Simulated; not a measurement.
# CHN with CH₆Si: structure and interaction energy

Aim: relax the pair, then compute its interaction energy with counterpoise at many levels, up to CCSD(T).

Method: PBE0-D4 structure, single points in def2-TZVPPD; program: unnamed code, Gaussian basis.

Levels: PBE-D4, revPBE-D4, BLYP-D4, r2SCAN-D4, B97M-V, PBE0-D4, B3LYP-D4, HSE06-D4, wB97X-V, wB97M-V, B2PLYP, Hartree-Fock, MP2, CCSD, CCSD(T). The reference is CCSD(T) extrapolated to the basis limit.

Cores are frozen in the correlated methods. B3LYP uses VWN-RPA correlation. B2PLYP carries no dispersion term here.

176 further runs of the same task are left out: 176 set aside as unsound or not needed.

### Step 1. The starting structure

The pair, from a GFN2-xTB docking trial: 11 atoms, charge 0, spin multiplicity 1.

Atoms are counted from 1 here; the program's logs count them from 0.

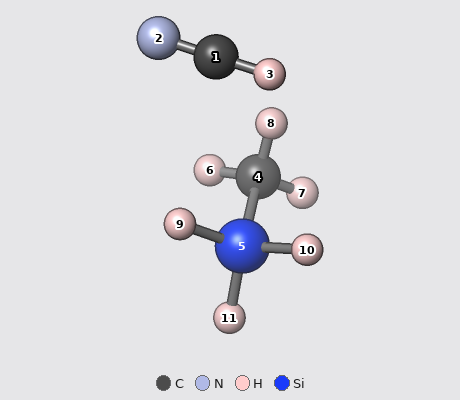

Start geometry, drawn with carbon dark grey, nitrogen light blue, hydrogen pink, silicon blue; atoms are numbered from 1 in the order of the file.

Geometry (Å):

```
C    -0.0916   -0.0995   -2.6513
N    -0.4581   -1.1470   -2.9064
H     0.2508    0.8758   -2.4163
C     0.8763   -0.4607    0.9214
Si   -0.7434    0.5124    1.0703
H     0.7081   -1.5206    1.0897
H     1.6119   -0.1245    1.6468
H     1.3181   -0.3585   -0.0666
H    -1.7268   -0.0191    0.1249
H    -0.4903    1.9226    0.7501
H    -1.2549    0.4190    2.4375
```

Atoms 1 to 3 are fragment A (CHN), the rest fragment B (CH₆Si).

### Step 2. A first relaxation in a small basis

Input file pre/in.yaml:

```yaml
crystal:
  periodic: [false, false, false]
  atoms:
    - {symbol: C, position_ang: [-0.091600, -0.099500, -2.651300]}
    - {symbol: N, position_ang: [-0.458100, -1.147000, -2.906400]}
    - {symbol: H, position_ang: [0.250800, 0.875800, -2.416300]}
    - {symbol: C, position_ang: [0.876300, -0.460700, 0.921400]}
    - {symbol: Si, position_ang: [-0.743400, 0.512400, 1.070300]}
    - {symbol: H, position_ang: [0.708100, -1.520600, 1.089700]}
    - {symbol: H, position_ang: [1.611900, -0.124500, 1.646800]}
    - {symbol: H, position_ang: [1.318100, -0.358500, -0.066600]}
    - {symbol: H, position_ang: [-1.726800, -0.019100, 0.124900]}
    - {symbol: H, position_ang: [-0.490300, 1.922600, 0.750100]}
    - {symbol: H, position_ang: [-1.254900, 0.419000, 2.437500]}
basis:
  gaussian: {orbitals: def2-SVP}
hamiltonian: {xc: pbe, dispersion: d4}
relax: {f_tol: 0.03, max_steps: 250}
```

Command:

```
$ dft run in.yaml --threads 4 --pin off --events-out ev --progress --plain --max-ram 9574MiB
```

Output:

```text
Functional definition: PBE
  name "PBE"
  cite "Perdew, Burke & Ernzerhof, Phys. Rev. Lett. 77, 3865 (1996) doi:10.1103/PhysRevLett.77.3865"
  parent pbe
  parameter kappa = 0.804
  parameter beta = 0.06672455060314922
  exchange = pbe_x(kappa = kappa, mu = beta*pi^2/3)
  correlation = pbe_c(beta = beta)
1090 factors; their error is unknown
mean field evaluation 1: about -11530.3150 eV, gradient 6.3e1 eV
mean field evaluation 2: about -11511.6888 eV, gradient 1.0e2 eV
mean field evaluation 4: about -11539.9984 eV, gradient 8.1e0 eV
mean field evaluation 8: about -11540.1092 eV, gradient 1.8e-1 eV
mean field evaluation 16: about -11540.1092 eV, gradient 1.1e-5 eV
mean field -11540.10924277 eV, -424.0911925049 hartree, gradient 1.1e-5 eV, S^2 0.000000; 0 other end points of the search recorded, 0 dependent functions left out
the calculation of the forces begins
reference -11540.10927778 eV, -424.0911937914 hartree; 20, 20 occupied and 75, 75 virtual orbitals, 1090 factors
relax step   1: F+E_penalty+E_count = -11540.27022354 eV  Δ(F+E_penalty+E_count) = +0.000e0 eV  max|allowed force component| = 3.382e0 eV/Å  Δτ_max = 0.0000 Å  (26 SCF iters, accepted)
these checks for a lower state are left out or cut short: starts, cluster_reference, orbital_swaps, neighbouring_geometries, increment
1090 factors; their error is unknown
mean field -11540.24762855 eV, -424.0962780884 hartree, gradient 1.7e-5 eV, S^2 0.000000; 0 other end points of the search recorded, 0 dependent functions left out
the calculation of the forces begins
reference -11540.24766392 eV, -424.0962793882 hartree; 20, 20 occupied and 75, 75 virtual orbitals, 1090 factors
relax step   2: F+E_penalty+E_count = -11540.40694994 eV  Δ(F+E_penalty+E_count) = -1.367e-1 eV  max|allowed force component| = 7.431e-1 eV/Å  Δτ_max = 0.1308 Å  (28 SCF iters, accepted)
these checks for a lower state are left out or cut short: starts, cluster_reference, orbital_swaps, neighbouring_geometries, increment
1090 factors; their error is unknown
mean field -11540.25046777 eV, -424.0963824278 hartree, gradient 2.1e-5 eV, S^2 0.000000; 0 other end points of the search recorded, 0 dependent functions left out
the calculation of the forces begins
reference -11540.25050347 eV, -424.0963837399 hartree; 20, 20 occupied and 75, 75 virtual orbitals, 1090 factors
relax step   3: F+E_penalty+E_count = -11540.41065959 eV  Δ(F+E_penalty+E_count) = -3.710e-3 eV  max|allowed force component| = 1.373e0 eV/Å  Δτ_max = 0.1497 Å  (27 SCF iters, accepted)
[... from here on, the SCF cycles and remarks between the steps are left out ...]
relax step   4: F+E_penalty+E_count = -11540.42123291 eV  Δ(F+E_penalty+E_count) = -1.057e-2 eV  max|allowed force component| = 9.524e-1 eV/Å  Δτ_max = 0.1247 Å  (27 SCF iters, accepted)
relax step   5: F+E_penalty+E_count = -11540.43721697 eV  Δ(F+E_penalty+E_count) = -1.598e-2 eV  max|allowed force component| = 1.096e-1 eV/Å  Δτ_max = 0.1784 Å  (28 SCF iters, accepted)
relax step   6: F+E_penalty+E_count = -11540.44544831 eV  Δ(F+E_penalty+E_count) = -8.231e-3 eV  max|allowed force component| = 4.005e-1 eV/Å  Δτ_max = 0.1065 Å  (28 SCF iters, accepted)
relax step   7: F+E_penalty+E_count = -11540.43746871 eV  Δ(F+E_penalty+E_count) = +7.980e-3 eV  max|allowed force component| = 1.840e0 eV/Å  Δτ_max = 0.1951 Å  (35 SCF iters, rejected (line search))
relax step   8: F+E_penalty+E_count = -11540.45547162 eV  Δ(F+E_penalty+E_count) = -1.002e-2 eV  max|allowed force component| = 1.624e-1 eV/Å  Δτ_max = 0.0973 Å  (28 SCF iters, accepted)
relax step   9: F+E_penalty+E_count = -11540.46279844 eV  Δ(F+E_penalty+E_count) = -7.327e-3 eV  max|allowed force component| = 3.012e-1 eV/Å  Δτ_max = 0.0983 Å  (28 SCF iters, accepted)
relax step  10: F+E_penalty+E_count = -11540.46871318 eV  Δ(F+E_penalty+E_count) = -5.915e-3 eV  max|allowed force component| = 8.476e-1 eV/Å  Δτ_max = 0.1463 Å  (27 SCF iters, accepted)
relax step  11: F+E_penalty+E_count = -11540.46655282 eV  Δ(F+E_penalty+E_count) = +2.160e-3 eV  max|allowed force component| = 1.444e0 eV/Å  Δτ_max = 0.1913 Å  (35 SCF iters, rejected (line search))
relax step  12: F+E_penalty+E_count = -11540.47841979 eV  Δ(F+E_penalty+E_count) = -9.707e-3 eV  max|allowed force component| = 3.037e-1 eV/Å  Δτ_max = 0.0930 Å  (27 SCF iters, accepted)
relax step  13: F+E_penalty+E_count = -11540.48262102 eV  Δ(F+E_penalty+E_count) = -4.201e-3 eV  max|allowed force component| = 1.494e-1 eV/Å  Δτ_max = 0.0973 Å  (29 SCF iters, accepted)
relax step  14: F+E_penalty+E_count = -11540.48309024 eV  Δ(F+E_penalty+E_count) = -4.692e-4 eV  max|allowed force component| = 6.306e-1 eV/Å  Δτ_max = 0.1462 Å  (27 SCF iters, accepted)
relax step  15: F+E_penalty+E_count = -11540.48620465 eV  Δ(F+E_penalty+E_count) = -3.114e-3 eV  max|allowed force component| = 1.672e-1 eV/Å  Δτ_max = 0.1999 Å  (26 SCF iters, accepted)
relax step  16: F+E_penalty+E_count = -11540.48716275 eV  Δ(F+E_penalty+E_count) = -9.581e-4 eV  max|allowed force component| = 8.249e-2 eV/Å  Δτ_max = 0.0317 Å  (28 SCF iters, accepted)
relax step  17: F+E_penalty+E_count = -11540.48745839 eV  Δ(F+E_penalty+E_count) = -2.956e-4 eV  max|allowed force component| = 3.919e-2 eV/Å  Δτ_max = 0.0333 Å  (29 SCF iters, accepted)
relax step  18: F+E_penalty+E_count = -11540.48767758 eV  Δ(F+E_penalty+E_count) = -2.192e-4 eV  max|allowed force component| = 4.692e-2 eV/Å  Δτ_max = 0.0474 Å  (27 SCF iters, accepted)
relax step  19: F+E_penalty+E_count = -11540.48777915 eV  Δ(F+E_penalty+E_count) = -1.016e-4 eV  max|allowed force component| = 1.122e-1 eV/Å  Δτ_max = 0.0459 Å  (27 SCF iters, accepted)
relax step  20: F+E_penalty+E_count = -11540.48796501 eV  Δ(F+E_penalty+E_count) = -1.859e-4 eV  max|allowed force component| = 5.909e-2 eV/Å  Δτ_max = 0.0098 Å  (31 SCF iters, accepted)
relax step  21: F+E_penalty+E_count = -11540.48817987 eV  Δ(F+E_penalty+E_count) = -2.149e-4 eV  max|allowed force component| = 3.183e-3 eV/Å  Δτ_max = 0.0318 Å  (30 SCF iters, accepted)
relax step  22: F+E_penalty+E_count = -11540.48829681 eV  Δ(F+E_penalty+E_count) = -1.169e-4 eV  max|allowed force component| = 1.223e-1 eV/Å  Δτ_max = 0.0802 Å  (28 SCF iters, accepted)
relax step  23: F+E_penalty+E_count = -11540.48849793 eV  Δ(F+E_penalty+E_count) = -2.011e-4 eV  max|allowed force component| = 4.587e-2 eV/Å  Δτ_max = 0.0208 Å  (30 SCF iters, accepted)
relax step  24: F+E_penalty+E_count = -11540.48861461 eV  Δ(F+E_penalty+E_count) = -1.167e-4 eV  max|allowed force component| = 9.811e-3 eV/Å  Δτ_max = 0.0247 Å  (30 SCF iters, accepted)
relax step  25: F+E_penalty+E_count = -11540.48869272 eV  Δ(F+E_penalty+E_count) = -7.811e-5 eV  max|allowed force component| = 3.723e-2 eV/Å  Δτ_max = 0.0442 Å  (29 SCF iters, accepted)
relax step  26: F+E_penalty+E_count = -11540.48873205 eV  Δ(F+E_penalty+E_count) = -3.933e-5 eV  max|allowed force component| = 3.700e-2 eV/Å  Δτ_max = 0.0237 Å  (30 SCF iters, accepted)
these checks for a lower state are left out or cut short: starts, cluster_reference, orbital_swaps, neighbouring_geometries, increment
1090 factors; their error is unknown
mean field -11540.32112341 eV, -424.0989789748 hartree, gradient 1.1e-5 eV, S^2 0.000000; 0 other end points of the search recorded, 0 dependent functions left out
the calculation of the forces begins
reference -11540.32115930 eV, -424.0989802937 hartree; 20, 20 occupied and 75, 75 virtual orbitals, 1090 factors
relax step  27: F+E_penalty+E_count = -11540.48877019 eV  Δ(F+E_penalty+E_count) = -3.814e-5 eV  max|allowed force component| = 2.842e-2 eV/Å  Δτ_max = 0.0233 Å  (30 SCF iters, accepted)
1090 factors; their error is unknown
mean field -11540.32112341 eV, -424.0989789748 hartree, gradient 1.1e-5 eV, S^2 0.000000; 1 other end points of the search recorded, 0 dependent functions left out
the calculation of the forces begins
reference -11540.32115930 eV, -424.0989802937 hartree; 20, 20 occupied and 75, 75 virtual orbitals, 1090 factors
Total energy: -11540.48880608 eV, -424.1051411992 hartree
Atom 0 at    -0.165017     0.331895    -2.733821 Å, force     0.021009    -0.020989     0.007851 eV/Å
Atom 1 at     0.639067    -0.448198    -2.405702 Å, force    -0.028424     0.028311    -0.011640 eV/Å
Atom 2 at    -0.914631     1.059089    -3.037445 Å, force     0.007490    -0.007601     0.003449 eV/Å
Atom 3 at     0.824090    -0.760121     1.071959 Å, force    -0.000275    -0.000638     0.002382 eV/Å
Atom 4 at    -0.622346     0.447399     0.980954 Å, force     0.000134     0.001092     0.000405 eV/Å
Atom 5 at     0.524057    -1.693797     1.588972 Å, force     0.000829     0.002254    -0.001844 eV/Å
Atom 6 at     1.674001    -0.314787     1.627271 Å, force    -0.002071    -0.001386    -0.001971 eV/Å
Atom 7 at     1.165102    -1.016510     0.048920 Å, force    -0.000130     0.000812     0.001757 eV/Å
Atom 8 at    -1.782085    -0.146071     0.221814 Å, force     0.001684     0.001676     0.000592 eV/Å
Atom 9 at    -0.225024     1.723130     0.281322 Å, force    -0.001001    -0.002386     0.000221 eV/Å
Atom 10 at    -1.117112     0.817871     2.355856 Å, force     0.000754    -0.001145    -0.001202 eV/Å
Dipole moment:    -0.234738     0.249842    -0.217621 e Å
```

It took 11 s on 4 threads of AMD EPYC 9R45, shared host.

Step by step: (the energy doesn't fall at every step)

| step | energy from step 1 (eV) | largest force component (eV/Å) |
| --- | --- | --- |
| 1 | 0.0000 | 3.3819 |
| 2 | -0.1367 | 0.7431 |
| 3 | -0.1404 | 1.3734 |
| 4 | -0.1510 | 0.9524 |
| 5 | -0.1670 | 0.1096 |
| 6 | -0.1752 | 0.4005 |
| 7 | -0.1672 | 1.8404 |
| 8 | -0.1852 | 0.1624 |
| 9 | -0.1926 | 0.3012 |
| 10 | -0.1985 | 0.8476 |
| 11 | -0.1963 | 1.4440 |
| 12 | -0.2082 | 0.3037 |
| 13 | -0.2124 | 0.1494 |
| 14 | -0.2129 | 0.6306 |
| 15 | -0.2160 | 0.1672 |
| 16 | -0.2169 | 0.0825 |
| 17 | -0.2172 | 0.0392 |
| 18 | -0.2175 | 0.0469 |
| 19 | -0.2176 | 0.1122 |
| 20 | -0.2177 | 0.0591 |
| 21 | -0.2180 | 0.0032 |
| 22 | -0.2181 | 0.1223 |
| 23 | -0.2183 | 0.0459 |
| 24 | -0.2184 | 0.0098 |
| 25 | -0.2185 | 0.0372 |
| 26 | -0.2185 | 0.0370 |
| 27 | -0.2185 | 0.0284 |

Distances of close pairs at the start and the end, largest changes first:

| bond | before (Å) | after (Å) | change (Å) |
| --- | --- | --- | --- |
| Si5–H11 | 1.463 | 1.507 | +0.045 |
| Si5–H9 | 1.464 | 1.508 | +0.044 |
| Si5–H10 | 1.468 | 1.508 | +0.040 |
| C1–N2 | 1.139 | 1.167 | +0.029 |
| C1–H3 | 1.060 | 1.088 | +0.028 |
| C4–H6 | 1.086 | 1.109 | +0.022 |
| C4–H7 | 1.086 | 1.109 | +0.022 |
| C4–H8 | 1.087 | 1.108 | +0.021 |

### Step 3. Relaxation at PBE0-D4

Input file relax/in.yaml:

```yaml
crystal:
  periodic: [false, false, false]
  atoms:
    - {symbol: C, position_ang: [-0.165017, 0.331895, -2.733821]}
    - {symbol: N, position_ang: [0.639067, -0.448198, -2.405702]}
    - {symbol: H, position_ang: [-0.914631, 1.059089, -3.037445]}
    - {symbol: C, position_ang: [0.824090, -0.760121, 1.071959]}
    - {symbol: Si, position_ang: [-0.622346, 0.447399, 0.980954]}
    - {symbol: H, position_ang: [0.524057, -1.693797, 1.588972]}
    - {symbol: H, position_ang: [1.674001, -0.314787, 1.627271]}
    - {symbol: H, position_ang: [1.165102, -1.016510, 0.048920]}
    - {symbol: H, position_ang: [-1.782085, -0.146071, 0.221814]}
    - {symbol: H, position_ang: [-0.225024, 1.723130, 0.281322]}
    - {symbol: H, position_ang: [-1.117112, 0.817871, 2.355856]}
basis:
  gaussian: {orbitals: def2-TZVP}
hamiltonian: {xc: pbe0, dispersion: d4}
relax: {f_tol: 0.005, max_steps: 200}
```

Command:

```
$ dft run in.yaml --threads 4 --pin off --events-out ev --progress --plain --max-ram 9574MiB
```

Output, shortened:

```text
Functional definition: PBE0
  name "PBE0"
  cite "Adamo & Barone, J. Chem. Phys. 110, 6158 (1999) doi:10.1063/1.478522"
[... 2 set-up lines as earlier in the session ...]
[...]
1091 factors; their error is unknown
[...]
mean field -11548.36693459 eV, -424.3946570819 hartree, gradient 1.4e-5 eV, S^2 0.000000; 0 other end points of the search recorded, 0 dependent functions left out
[...]
Atom 7 at     1.185434    -1.011886     0.090141 Å, force    -0.000177     0.000173     0.000236 eV/Å
Atom 8 at    -1.731142    -0.121524     0.163565 Å, force     0.000169     0.000053    -0.000030 eV/Å
Atom 9 at    -0.179827     1.710035     0.270378 Å, force     0.000040    -0.000147     0.000150 eV/Å
Atom 10 at    -1.130854     0.821678     2.294090 Å, force     0.000275    -0.000030    -0.000141 eV/Å
Dipole moment:    -0.305538     0.266220    -0.075964 e Å
```

Run time: 15 s. Hardware: 4 threads of AMD EPYC 9R45, shared host.

The steps of the relaxation:

| step | energy from step 1 (eV) | largest force component (eV/Å) |
| --- | --- | --- |
| 1 | 0.0000 | 1.7868 |
| 2 | -0.0581 | 0.4520 |
| 3 | -0.0639 | 0.2457 |
| 4 | -0.0652 | 0.0278 |
| 5 | -0.0654 | 0.0327 |
| 6 | -0.0656 | 0.0469 |
| 7 | -0.0656 | 0.0470 |
| 8 | -0.0657 | 0.0139 |
| 9 | -0.0657 | 0.0038 |
| 10 | -0.0657 | 0.0031 |
| 11 | -0.0657 | 0.0054 |
| 12 | -0.0657 | 0.0198 |
| 13 | -0.0657 | 0.0101 |
| 14 | -0.0657 | 0.0067 |
| 15 | -0.0657 | 0.0013 |
| 16 | -0.0657 | 0.0037 |

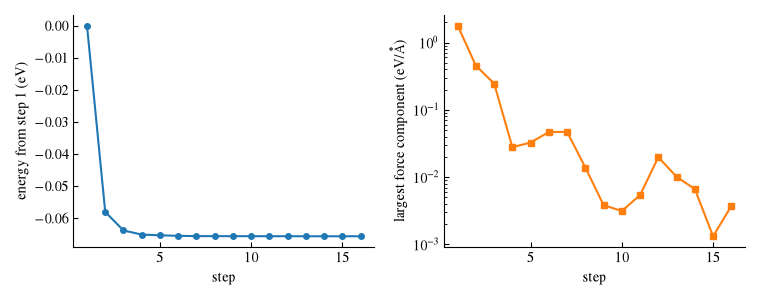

Energy and largest force along the relaxation.

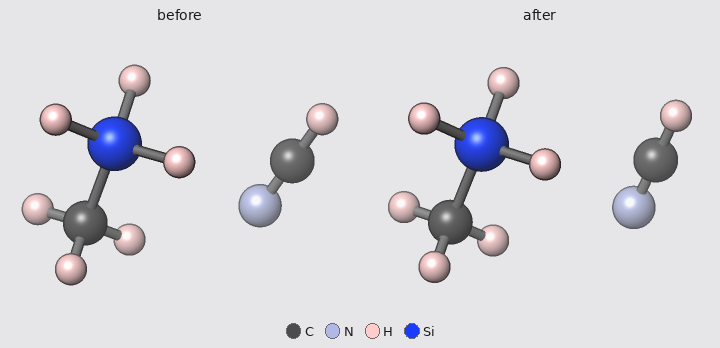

The geometry before (left) and after (right).

Distances of close pairs at the start and the end, largest changes first:

| bond | before (Å) | after (Å) | change (Å) |
| --- | --- | --- | --- |
| C1–N2 | 1.167 | 1.146 | -0.022 |
| C4–Si5 | 1.886 | 1.866 | -0.020 |
| Si5–H11 | 1.507 | 1.489 | -0.019 |
| C1–H3 | 1.088 | 1.069 | -0.019 |
| Si5–H10 | 1.508 | 1.490 | -0.018 |
| Si5–H9 | 1.508 | 1.490 | -0.018 |
| C4–H8 | 1.108 | 1.092 | -0.017 |
| C4–H6 | 1.109 | 1.092 | -0.016 |

The shortest distance between the fragments is N2–H8, 2.77 Å; measured against covalent radii the tightest is C1–Si5, 3.68 Å.

Counterpoise needs three runs a level at this geometry: the pair (ab), and each fragment in the basis of the whole pair, with ghost atoms in place of the other (a, b).

### Step 4. PBE-D4/def2-TZVPPD

Input file ab/in.yaml:

```yaml
crystal:
  periodic: [false, false, false]
  atoms:
    - {symbol: C, position_ang: [-0.177689, 0.314505, -2.701996]}
    - {symbol: N, position_ang: [0.683668, -0.428750, -2.567337]}
    - {symbol: H, position_ang: [-0.981798, 1.008186, -2.823369]}
    - {symbol: C, position_ang: [0.811965, -0.753252, 1.083014]}
    - {symbol: Si, position_ang: [-0.604655, 0.454278, 0.950898]}
    - {symbol: H, position_ang: [0.491445, -1.670906, 1.581169]}
    - {symbol: H, position_ang: [1.633557, -0.322465, 1.659548]}
    - {symbol: H, position_ang: [1.185434, -1.011886, 0.090141]}
    - {symbol: H, position_ang: [-1.731142, -0.121524, 0.163565]}
    - {symbol: H, position_ang: [-0.179827, 1.710035, 0.270378]}
    - {symbol: H, position_ang: [-1.130854, 0.821678, 2.294090]}
basis:
  gaussian: {orbitals: "def2-TZVPPD.json"}
hamiltonian: {xc: pbe, dispersion: d4}
```

Input file a/in.yaml:

```yaml
crystal:
  periodic: [false, false, false]
  atoms:
    - {symbol: C, position_ang: [-0.177689, 0.314505, -2.701996]}
    - {symbol: N, position_ang: [0.683668, -0.428750, -2.567337]}
    - {symbol: H, position_ang: [-0.981798, 1.008186, -2.823369]}
basis:
  gaussian:
    orbitals: "def2-TZVPPD.json"
    ghost_atoms:
      - {symbol: C, position_ang: [0.811965, -0.753252, 1.083014]}
      - {symbol: Si, position_ang: [-0.604655, 0.454278, 0.950898]}
      - {symbol: H, position_ang: [0.491445, -1.670906, 1.581169]}
      - {symbol: H, position_ang: [1.633557, -0.322465, 1.659548]}
      - {symbol: H, position_ang: [1.185434, -1.011886, 0.090141]}
      - {symbol: H, position_ang: [-1.731142, -0.121524, 0.163565]}
      - {symbol: H, position_ang: [-0.179827, 1.710035, 0.270378]}
      - {symbol: H, position_ang: [-1.130854, 0.821678, 2.294090]}
hamiltonian: {xc: pbe, dispersion: d4}
```

Input file b/in.yaml:

```yaml
crystal:
  periodic: [false, false, false]
  atoms:
    - {symbol: C, position_ang: [0.811965, -0.753252, 1.083014]}
    - {symbol: Si, position_ang: [-0.604655, 0.454278, 0.950898]}
    - {symbol: H, position_ang: [0.491445, -1.670906, 1.581169]}
    - {symbol: H, position_ang: [1.633557, -0.322465, 1.659548]}
    - {symbol: H, position_ang: [1.185434, -1.011886, 0.090141]}
    - {symbol: H, position_ang: [-1.731142, -0.121524, 0.163565]}
    - {symbol: H, position_ang: [-0.179827, 1.710035, 0.270378]}
    - {symbol: H, position_ang: [-1.130854, 0.821678, 2.294090]}
basis:
  gaussian:
    orbitals: "def2-TZVPPD.json"
    ghost_atoms:
      - {symbol: C, position_ang: [-0.177689, 0.314505, -2.701996]}
      - {symbol: N, position_ang: [0.683668, -0.428750, -2.567337]}
      - {symbol: H, position_ang: [-0.981798, 1.008186, -2.823369]}
hamiltonian: {xc: pbe, dispersion: d4}
```

The basis file named in the input lies beside it (Basis Set Exchange, JSON).

The same command starts each run, in its folder.

Command:

```
$ dft run in.yaml --threads 4 --pin off --events-out ev --progress --plain --max-ram 9574MiB
```

Log of ab, shortened:

```text
[... 4 set-up lines as earlier in the session ...]
[...]
1245 factors; their error is unknown
[...]
mean field -11547.37033021 eV, -424.3580325466 hartree, gradient 7.3e-5 eV, S^2 0.000000; 0 other end points of the search recorded, 0 dependent functions left out
reference -11547.37038313 eV, -424.3580344912 hartree; 20, 20 occupied and 258, 258 virtual orbitals, 1245 factors
Total energy: -11547.53731019 eV, -424.3641689476 hartree
```

a printed, shortened:

```text
[... 4 set-up lines as earlier in the session ...]
[...]
1182 factors; their error is unknown
[...]
mean field -2540.11758467 eV, -93.3475994829 hartree, gradient 4.8e-5 eV, S^2 0.000000; 0 other end points of the search recorded, 0 dependent functions left out
reference -2540.11761949 eV, -93.3476007627 hartree; 7, 7 occupied and 271, 271 virtual orbitals, 1182 factors
Total energy: -2540.13614626 eV, -93.3482816091 hartree
```

b printed, shortened:

```text
[... 4 set-up lines as earlier in the session ...]
[...]
1218 factors; their error is unknown
[...]
mean field -9007.20827534 eV, -331.0087988138 hartree, gradient 3.2e-5 eV, S^2 0.000000; 0 other end points of the search recorded, 0 dependent functions left out
reference -9007.20832143 eV, -331.0088005076 hartree; 13, 13 occupied and 265, 265 virtual orbitals, 1218 factors
Total energy: -9007.31017968 eV, -331.0125437292 hartree
```

Times: 0.95 s (ab), 0.65 s (a), 0.85 s (b) on 4 threads of AMD EPYC 9R45, shared host.

E(ab) − E(a) − E(b) = -91 meV.

### Step 5. r2SCAN-D4/def2-TZVPPD

Each input of step 4 (ab, a, b) changes in the same lines:

```diff
-hamiltonian: {xc: pbe, dispersion: d4}
+hamiltonian: {xc: r2scan, dispersion: d4}
```

One command serves all of them, each in its own folder.

Command:

```
$ dft run in.yaml --threads 4 --pin off --events-out ev --progress --plain --max-ram 9574MiB
```

Output in ab, shortened:

```text
Functional definition: r2SCAN
  name "r2SCAN"
  cite "Furness, Kaplan, Ning, Perdew & Sun, J. Phys. Chem. Lett. 11, 8208 (2020) doi:10.1021/acs.jpclett.0c02405"
  cite "Furness, Kaplan, Ning, Perdew & Sun, J. Phys. Chem. Lett. 11, 9248 (2020) doi:10.1021/acs.jpclett.0c03077"
  parent r2scan
[...]
1245 factors; their error is unknown
[...]
mean field -11553.42971199 eV, -424.5807107196 hartree, gradient 3.4e-5 eV, S^2 0.000000; 0 other end points of the search recorded, 0 dependent functions left out
reference -11553.42972726 eV, -424.5807112808 hartree; 20, 20 occupied and 258, 258 virtual orbitals, 1245 factors
Total energy: -11553.47544539 eV, -424.5823913911 hartree
```

Output in a, shortened:

```text
[... 5 set-up lines as earlier in the session ...]
[...]
1182 factors; their error is unknown
[...]
mean field -2541.67485404 eV, -93.4048280770 hartree, gradient 5.2e-5 eV, S^2 0.000000; 0 other end points of the search recorded, 0 dependent functions left out
reference -2541.67486440 eV, -93.4048284575 hartree; 7, 7 occupied and 271, 271 virtual orbitals, 1182 factors
Total energy: -2541.67904337 eV, -93.4049820318 hartree
```

Log of b, shortened:

```text
[... 5 set-up lines as earlier in the session ...]
[...]
1218 factors; their error is unknown
[...]
mean field -9011.69039774 eV, -331.1735137739 hartree, gradient 6.4e-5 eV, S^2 0.000000; 0 other end points of the search recorded, 0 dependent functions left out
reference -9011.69041130 eV, -331.1735142720 hartree; 13, 13 occupied and 265, 265 virtual orbitals, 1218 factors
Total energy: -9011.71435816 eV, -331.1743943031 hartree
```

Wall times: 1.5 s (ab), 0.9 s (a), 1.2 s (b) on 4 threads of AMD EPYC 9R45, shared host.

E(ab) − E(a) − E(b) = -82 meV.

(Part 1 of 4 ends here.)
